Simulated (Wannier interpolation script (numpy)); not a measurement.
# TlBiS₂: spin Hall effect against filling

TlBiS₂ (space group R3̄m, No. 166), a = 4.104 Å and c = 21.872 Å. PBE with spin–orbit coupling in the unnamed code, Wannier interpolation from 3 × 3 × 3 to 51 × 51 × 51 k-points, with Fermi occupations at 100 K. In σ^z_xy the upper letter is the direction of the spin, the lower ones those of current and field. The unit, (ħ/e) S/cm, gives half the numbers of ħ/2e. Here x lies along a and z along c. The zero of the axis lies in the band gap.

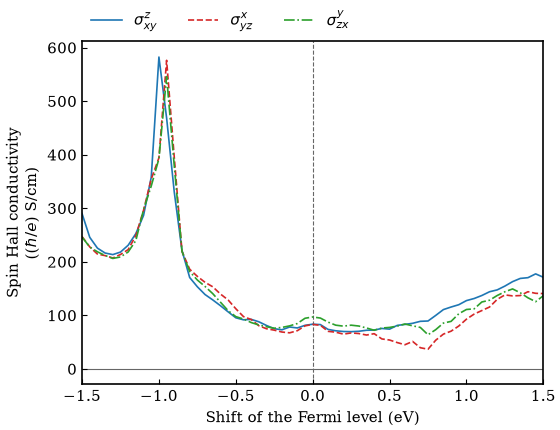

With the Fermi level in the gap the component σ^z_xy is 83 (ħ/e) S/cm, a value that isn't quantised. σ^z_xy keeps its sign over the range shown. σ^z_xy lies farthest from zero at −1.00 eV, with 582 (ħ/e) S/cm. Other potentials or Wannier functions can move such values by a tenth or more. Small kinks in the curve can come from the finite mesh. The other components shown are σ^x_yz = 83 and σ^y_zx = 97 (ħ/e) S/cm at the Fermi level. The horizontal axis shifts the Fermi level through fixed bands, a rough stand-in for doping or alloying. Impurity scattering (skew scattering, side jump) isn't included.

Unless a measurement is named, the values are calculated.

The run (Wannier interpolation script, sums over meshes up to 51×51×51, PBE, spin-orbit, TlBiS2, 4 atoms, k-mesh 3×3×3, cutoff 630 eV) took 2.1 min on 4 threads of Intel Xeon at 2.70GHz, shared host. The earlier runs whose files it reads are not counted.
